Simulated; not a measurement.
# Geometry relaxation, with input and output: MoS$_{2}$ (part 1 of 2)

The run: geometry relaxation of MoS$_{2}$ (3 atoms in the cell). Method and program: DFT PBE, scalar-relativistic, plane waves, PAW, spin-polarised.

The structure derives from an entry of the Crystallography Open Database.

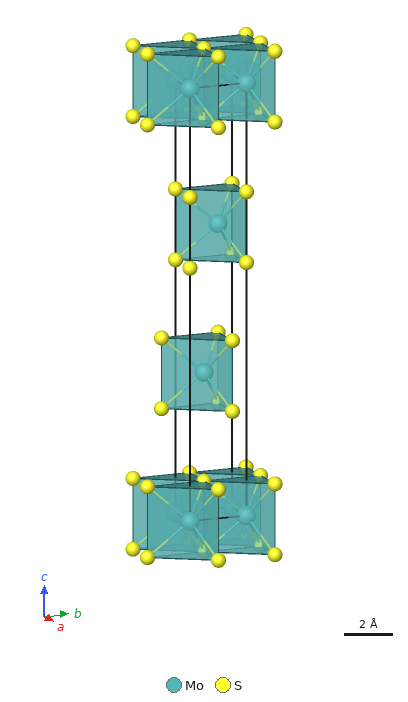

Figure 1. The structure as given in the input (polyhedral view of the cell 3 times as large as that of the calculation, set on its symmetry axes, seen slightly off an axis; polyhedra are completed across the faces of the cell). An atom can appear more than once, as a periodic image.

**Input file**
```yaml
crystal:
  lattice:
    - [1.5814998946, 0.9130793898, 6.1233282105]
    - [-1.5814998946, 0.9130793898, 6.1233282105]
    - [0.0, -1.8261587797, 6.1233282105]
  atoms:
    - { symbol: Mo, position: [0.0, 0.0, 0.0], spin: 0.05 }
    - { symbol: S, position: [0.7484, 0.7484, 0.7484] }
    - { symbol: S, position: [0.5849, 0.5849, 0.5849] }
basis:
  ecutwfc: 420
  ecutrho_ratio: 4
kpoints:
  mp_grid: { grid: [8, 8, 8] }
hamiltonian:
  xc: pbe
scf:
  occupations: { method: gaussian, width: 0.05 }
  lower_state_search: "off"
output:
  forces: true
  stress: true
  eigenvalues: true
  populations: true
magnetization:
  spin_polarized: true
relax:
  f_tol: 0.015
  max_steps: 40
  cell: { stress_tol: 0.15, fix: [volume] }
checkpoint:
  read: start.run
  write: ck
  compress: false
  write_wavefunctions: false
  write_every: 100000
```

Launch command:
```bash
dft run input.yaml --threads 4 --pin off --max-ram 8192MiB --backend cpu --events-out ev --progress --plain --runs-dir out
```

**The program's output**
```
Warning: checkpoint.read: spin seed differs: saved f585175c40f3…, current f586ef76afa8…; the loaded state replaces the seed-built initial guess (but the starting_ns of a DFT+U solve that opens without the state's occupation matrices), so the run may converge into the producing seed's basin, or, where the symmetry group that follows from this deck's starting moments and starting_ns does not hold the saved magnetisation, lose that magnetisation at its first build. Where atoms have moved since the state was saved, this difference can also decide whether moments are moved with them. A self-consistent run of this deck without the state starts from its starting moments and, under a DFT+U term, its starting_ns
basis.fft_grid_basis auto: the FFT boxes are laid along the combinations [[1, 0, -1], [0, 1, -1], [0, 0, 1]] of the cell's own vectors, 3.163, 3.163 and 6.390 Å long. The dense box has 24×24×45 points. Along the cell's own vectors, as sized, it would have 45×45×45, 3.52 times as many. Of the 6 symmetry operations that the crystal satisfies within crystal.symmetry.tolerance (time reversal apart; of a slab, those that keep its plane) the dense box along the cell's own vectors carries 6, and the one as laid loses 4 of those. basis.fft_grid_basis: typed keeps the cell's own vectors: state it where this run's energies or levels are differenced outside the engine with another run's, or held beside a run that keeps those vectors.
Engine: dft, aarch64-unknown-linux-gnu
Pseudopotentials: kind: paw
Pseudopotential: Mo, paw, valence charge 14, recommended cutoff 420 eV (normal), Mo.paw
Pseudopotential: S, paw, valence charge 6, recommended cutoff 420 eV (normal), S.paw
Functional definition: PBE
  parameter kappa = 0.804
  parameter beta = 0.06672455060314922
  exchange = pbe_x(kappa = kappa, mu = beta*pi^2/3)
  correlation = pbe_c(beta = beta)
Crystal: 3 atoms, lattice volume = 53.054 Å³
Basis set: ecut = 420 eV, 1011 PW (Γ), FFT grids on a1−a3, a2−a3, a3, exchange–correlation on 48×48×90 points (8 copies of the dense FFT grid, shifted against one another)
Bands: 18, of which v1, the nominal top of the filled ones, is band 13 counted from 1 (12 counted from 0)
Symmetry: 6 space group operations
Space group: R3m (ITA 160), of the structure as read, at distance tolerance 3.8e-5 Å
Magnetic group: BNS 160.65 (UNI 1295), of the structure as read, at distance tolerance 3.8e-5 Å
k-points: 65 of 512 (time reversal used)
Non-local potential: Mo, projectors of the file, l = 0: 3, l = 1: 2, l = 2: 2, l = 3: 1
Non-local potential: S, projectors of the file, l = 0: 2, l = 1: 2, l = 2: 2
PAW form: soft (Blöchl's): semilocal exchange-correlation on the pseudo side does not see the compensation charge
PAW one-centre angular grid: Mo, 590 points (default); XC on 64 Gauss nodes
PAW one-centre angular grid: S, 110 points (default); XC on 64 Gauss nodes
Initial density: read from a saved state, or passed on in memory by an earlier SCF of this step, an earlier step, the calling program or the single point that the run made first
Stability of the state it starts from, as read at its close in the collinear treatment: not read negative (Ritz values of 1 − χ₀K, real part plus size of imaginary part, from 0.72 to 0.75, by its mixing steps under the symmetry group of the SCF that read it); its run was given moments
Starting moments: Σ|m| = 0.05 μB on 1 of 3 sites; this step starts from the density that it was given
Initial wavefunctions: pseudopotential atomic-orbital guess
Functional: x = pbe(κ = 0.804, μ = 0.2195149727645171), c = pbe(β = 0.06672455060314922)
iter 1 solved again at ethr=3.83e-7 eV; its pass at ethr=3.10e-3 eV (dr2=9.97e-5 eV) is discarded
SCF iter   1: F=—  HF=-6762.684281 eV  |F-HF|=—  |Δ(HF+E_count)|=         —  Δρ=4.59e-7 (↑4.59e-7 ↓4.53e-7)  dr2=5.08e-10  dr2_m=2.05e-11  M=0.000 μB ∫|m|=0.000 μB  β_m=0.30  ethr=3.83e-7  ⟨swp⟩=3.0  Hψ=19548  notcnv=0
eigensolver tolerance schedule: the retry pair's looser diagonalisation over-reported the residual by 196019.41 of it (diagonalisation noise at an unbounded share of the residual, at the tolerance the schedule requests for it); recorded, not acted on — ethr = c·dr2/N_el stays at c = 1.0e-1
preconditioner: auto → none  [insulator: Δε(μ)=0.857 eV  Ē_g=9.255 eV  σ=0.050 eV  W_gap=1.00  n_scr=16 (ndim 8)  ℏωp=21.6 eV  f_vac=0.020  D(μ)=0.00/eV (n_scr^D=0)  ε∞_Penn≈6.5]
SCF iter   2: F=-6762.684281 eV  HF=-6762.684281 eV  |F-HF|=5.38e-10  |Δ(HF+E_count)|=   4.64e-8  Δρ=3.39e-7 (↑3.39e-7 ↓2.68e-7)  dr2=6.35e-10  dr2_m=1.22e-11  M=0.000 μB ∫|m|=0.000 μB  ethr=1.96e-12  ⟨swp⟩=6.9  Hψ=10168  notcnv=0
WARN: the starting moments were not kept: the SCF closed with an absolute magnetisation of 3.6e-6 μB, where they sum to 0.05 μB in size (1 site). That is at most 0.1 of that sum. Measured as dr2_m measures the in/out step, that magnetisation stands 1.4e-12 eV from none, at or under the dr2_threshold of 1.0e-7 eV: it is no larger than a step whose dr2_m would equal this threshold. The system may hold no moment; this SCF shows only that its start led to no more than that. This SCF took its magnetisation from a saved state (the deck's checkpoint.read, a session's seed or a resume), or from the single point or search that the run made first, and not from the starting moments. Where the run's atoms have moved since that state, how it is taken is a key of its own (checkpoint.density_extrapolation: follow_atoms, where typed, takes the whole of its magnetisation to them with its atoms, but for some exceptions; the density_extrapolation keyword of a session's seed is the same key). To be rid of a resumed run's state, run its deck in a fresh run directory. To be rid of the state of a single point that the run made first, give starting moments in the input or, where a deck that gives them still makes one, type scf.lower_state_search: off. To try another start, run it without that state.
SCF 1 converged in 2 iterations: F = -6762.684281 eV  dr2 = 6.35e-10
  greatest PAW one-centre occupation: 0.998 electrons in one spin orbital (limit 2), on the Mo atom at site 0 (counted from 0), in its partial waves of l = 0
relax step   1: F+E_penalty+E_count = -6762.68428052 eV  Δ(F+E_penalty+E_count) = +0.000e0 eV  max|allowed force component| = 1.292e0 eV/Å  Δτ_max = 0.0000 Å  P = +9.270 GPa  Ω = 53.054 Å³  fix = [volume]  reactions: volume +9.270 GPa  (2 SCF iters, dr2 threshold 1.00e-7 eV, accepted)
Basis set: ecut = 420 eV, 1017 PW (Γ), FFT grids on a1−a3, a2−a3, a3, exchange–correlation on 48×48×90 points (8 copies of the dense FFT grid, shifted against one another)
Initial density: handed on by an earlier stage of this run
Initial wavefunctions: those handed on with the density
iter 1 solved again at ethr=9.55e-5 eV; its pass at ethr=3.10e-3 eV (dr2=2.48e-2 eV) is discarded
SCF iter   1: F=—  HF=-6762.743508 eV  |F-HF|=—  |Δ(HF+E_count)|=         —  Δρ=3.03e-3 (↑3.02e-3 ↓3.03e-3)  dr2=1.95e-2  dr2_m=1.77e-7  M=0.000 μB ∫|m|=0.000 μB  β_m=0.30  ethr=9.55e-5  ⟨swp⟩=1.1  Hψ=14442  notcnv=0
preconditioner: auto → none  [insulator: Δε(μ)=1.058 eV  Ē_g=8.986 eV  σ=0.050 eV  W_gap=1.00  n_scr=16 (ndim 8)  ℏωp=21.6 eV  f_vac=0.012  D(μ)=0.00/eV (n_scr^D=0)  ε∞_Penn≈6.8]
SCF iter   2: F=—  HF=-6762.740763 eV  |F-HF|=—  |Δ(HF+E_count)|=   2.74e-3  Δρ=1.88e-3 (↑1.87e-3 ↓1.88e-3)  dr2=1.08e-2  dr2_m=1.01e-7  M=0.000 μB ∫|m|=0.000 μB  β_m=0.31  ethr=7.50e-5  ⟨swp⟩=2.8  Hψ=3706  notcnv=0
SCF iter   3: F=—  HF=-6762.739832 eV  |F-HF|=—  |Δ(HF+E_count)|=   9.31e-4  Δρ=1.54e-3 (↑1.54e-3 ↓1.54e-3)  dr2=7.44e-3  dr2_m=6.24e-8  M=0.000 μB ∫|m|=0.000 μB  β_m=0.29  ethr=4.17e-5  ⟨swp⟩=2.0  Hψ=3062  notcnv=0
SCF iter   4: F=—  HF=-6762.738776 eV  |F-HF|=—  |Δ(HF+E_count)|=   1.06e-3  Δρ=3.99e-4 (↑3.99e-4 ↓3.99e-4)  dr2=1.38e-4  dr2_m=1.47e-8  M=0.000 μB ∫|m|=0.000 μB  β_m=0.42  ethr=2.86e-5  ⟨swp⟩=2.3  Hψ=3034  notcnv=0
SCF iter   5: F=—  HF=-6762.738782 eV  |F-HF|=—  |Δ(HF+E_count)|=   6.71e-6  Δρ=1.14e-4 (↑1.14e-4 ↓1.14e-4)  dr2=1.73e-5  dr2_m=2.74e-9  M=0.000 μB ∫|m|=0.000 μB  β_m=0.49  ethr=5.33e-7  ⟨swp⟩=2.4  Hψ=3954  notcnv=0
SCF iter   6: F=—  HF=-6762.738785 eV  |F-HF|=—  |Δ(HF+E_count)|=   2.65e-6  Δρ=4.77e-5 (↑4.77e-5 ↓4.77e-5)  dr2=1.61e-5  dr2_m=4.90e-10  M=0.000 μB ∫|m|=0.000 μB  β_m=0.38  ethr=6.64e-8  ⟨swp⟩=2.1  Hψ=3278  notcnv=0
SCF iter   7: F=—  HF=-6762.738782 eV  |F-HF|=—  |Δ(HF+E_count)|=   2.78e-6  Δρ=1.55e-5 (↑1.53e-5 ↓1.55e-5)  dr2=3.22e-7  dr2_m=2.87e-10  M=0.000 μB ∫|m|=0.000 μB  β_m=0.47  ethr=6.20e-8  ⟨swp⟩=2.2  Hψ=2960  notcnv=0
SCF iter   8: F=-6762.738782 eV  HF=-6762.738782 eV  |F-HF|=8.29e-10  |Δ(HF+E_count)|=   3.21e-8  Δρ=3.14e-6 (↑3.06e-6 ↓3.14e-6)  dr2=1.01e-8  dr2_m=5.63e-11  M=0.000 μB ∫|m|=0.000 μB  ethr=1.15e-9  ⟨swp⟩=4.8  Hψ=8480  notcnv=0
the starting moments were not kept: the SCF closed with an absolute magnetisation of 5.2e-6 μB, where they sum to 0.05 μB in size (1 site). That is at most 0.1 of that sum. Measured as dr2_m measures the in/out step, that magnetisation stands 6.1e-12 eV from none, at or under the dr2_threshold of 3.0e-7 eV: it is no larger than a step whose dr2_m would equal this threshold.
SCF 2 converged in 8 iterations: F = -6762.738782 eV  dr2 = 1.01e-8
relax step   2: F+E_penalty+E_count = -6762.73878231 eV  Δ(F+E_penalty+E_count) = -5.450e-2 eV  max|allowed force component| = 5.387e-1 eV/Å  Δτ_max = 0.0730 Å  P = +1.525 GPa  Ω = 53.054 Å³  energy of the carried Pulay correction = -1.062e-18 eV  fix = [volume]  reactions: volume +1.525 GPa  (8 SCF iters, dr2 threshold 3.00e-7 eV, accepted)
iter 1 solved again at ethr=1.35e-5 eV; its pass at ethr=3.10e-3 eV (dr2=3.50e-3 eV) is discarded
SCF iter   1: F=—  HF=-6762.761638 eV  |F-HF|=—  |Δ(HF+E_count)|=         —  Δρ=9.67e-4 (↑9.57e-4 ↓9.67e-4)  dr2=3.58e-3  dr2_m=2.15e-7  M=0.000 μB ∫|m|=0.000 μB  β_m=0.30  ethr=1.35e-5  ⟨swp⟩=2.1  Hψ=15106  notcnv=0
preconditioner: auto → none  [insulator: Δε(μ)=0.983 eV  Ē_g=9.017 eV  σ=0.050 eV  W_gap=1.00  n_scr=16 (ndim 8)  ℏωp=21.6 eV  f_vac=0.012  D(μ)=0.00/eV (n_scr^D=0)  ε∞_Penn≈6.8]
SCF iter   2: F=—  HF=-6762.761398 eV  |F-HF|=—  |Δ(HF+E_count)|=   2.40e-4  Δρ=8.88e-4 (↑8.87e-4 ↓8.88e-4)  dr2=2.79e-3  dr2_m=1.23e-7  M=0.000 μB ∫|m|=0.000 μB  β_m=0.26  ethr=1.35e-5  ⟨swp⟩=2.0  Hψ=3035  notcnv=0
SCF iter   3: F=—  HF=-6762.761076 eV  |F-HF|=—  |Δ(HF+E_count)|=   3.21e-4  Δρ=4.98e-4 (↑4.94e-4 ↓4.98e-4)  dr2=4.25e-4  dr2_m=9.58e-8  M=0.000 μB ∫|m|=0.000 μB  β_m=0.33  ethr=1.07e-5  ⟨swp⟩=2.0  Hψ=2612  notcnv=0
SCF iter   4: F=—  HF=-6762.761034 eV  |F-HF|=—  |Δ(HF+E_count)|=   4.22e-5  Δρ=1.92e-4 (↑1.91e-4 ↓1.92e-4)  dr2=3.39e-5  dr2_m=2.49e-8  M=0.000 μB ∫|m|=0.000 μB  β_m=0.41  ethr=1.63e-6  ⟨swp⟩=2.3  Hψ=3173  notcnv=0
SCF iter   5: F=—  HF=-6762.761041 eV  |F-HF|=—  |Δ(HF+E_count)|=   6.58e-6  Δρ=5.12e-5 (↑5.12e-5 ↓5.09e-5)  dr2=3.42e-6  dr2_m=4.10e-9  M=0.000 μB ∫|m|=0.000 μB  β_m=0.44  ethr=1.30e-7  ⟨swp⟩=2.4  Hψ=3444  notcnv=0
SCF iter   6: F=—  HF=-6762.761042 eV  |F-HF|=—  |Δ(HF+E_count)|=   7.30e-7  Δρ=2.14e-5 (↑2.14e-5 ↓2.13e-5)  dr2=1.79e-6  dr2_m=1.16e-9  M=0.000 μB ∫|m|=0.000 μB  β_m=0.37  ethr=1.32e-8  ⟨swp⟩=2.1  Hψ=3251  notcnv=0
iter 7 did not close the SCF: its close was put off for a magnetic moment that had not settled (scf_convergence_deferred on its scf_iter line)
SCF iter   7: F=-6762.761041 eV  HF=-6762.761041 eV  |F-HF|=2.18e-9  |Δ(HF+E_count)|=   2.02e-7  Δρ=5.59e-6 (↑5.19e-6 ↓5.59e-6)  dr2=3.01e-8  dr2_m=3.63e-10  M=0.000 μB ∫|m|=0.000 μB  β_m=0.57  ethr=1.15e-9  ⟨swp⟩=3.0  Hψ=8649  notcnv=0
SCF iter   8: F=-6762.761041 eV  HF=-6762.761041 eV  |F-HF|=4.17e-10  |Δ(HF+E_count)|=   9.48e-9  Δρ=8.84e-7 (↑8.84e-7 ↓8.14e-7)  dr2=1.51e-9  dr2_m=3.86e-11  M=0.000 μB ∫|m|=0.000 μB  ethr=1.16e-10  ⟨swp⟩=1.9  Hψ=6914  notcnv=0
the starting moments were not kept: the SCF closed with an absolute magnetisation of 4.7e-6 μB, where they sum to 0.05 μB in size (1 site). That is at most 0.1 of that sum. Measured as dr2_m measures the in/out step, that magnetisation stands 4.8e-12 eV from none, at or under the dr2_threshold of 3.0e-7 eV: it is no larger than a step whose dr2_m would equal this threshold.
SCF 3 converged in 8 iterations: F = -6762.761041 eV  dr2 = 1.51e-9
relax step   3: F+E_penalty+E_count = -6762.76104134 eV  Δ(F+E_penalty+E_count) = -2.226e-2 eV  max|allowed force component| = 3.058e-2 eV/Å  Δτ_max = 0.0085 Å  P = +2.619 GPa  Ω = 53.054 Å³  energy of the carried Pulay correction = +2.124e-18 eV  fix = [volume]  reactions: volume +2.619 GPa  (8 SCF iters, dr2 threshold 3.00e-7 eV, accepted)
iter 1 solved again at ethr=1.19e-6 eV; its pass at ethr=3.10e-3 eV (dr2=3.10e-4 eV) is discarded
```

Time and hardware: the PBE fixed-volume relaxation behind this (3 atoms in its input) needed 19 s of wall time on 4 threads of Arm Neoverse V1, with a peak memory of 0.47 GiB. The host was shared, and the program was a development build.
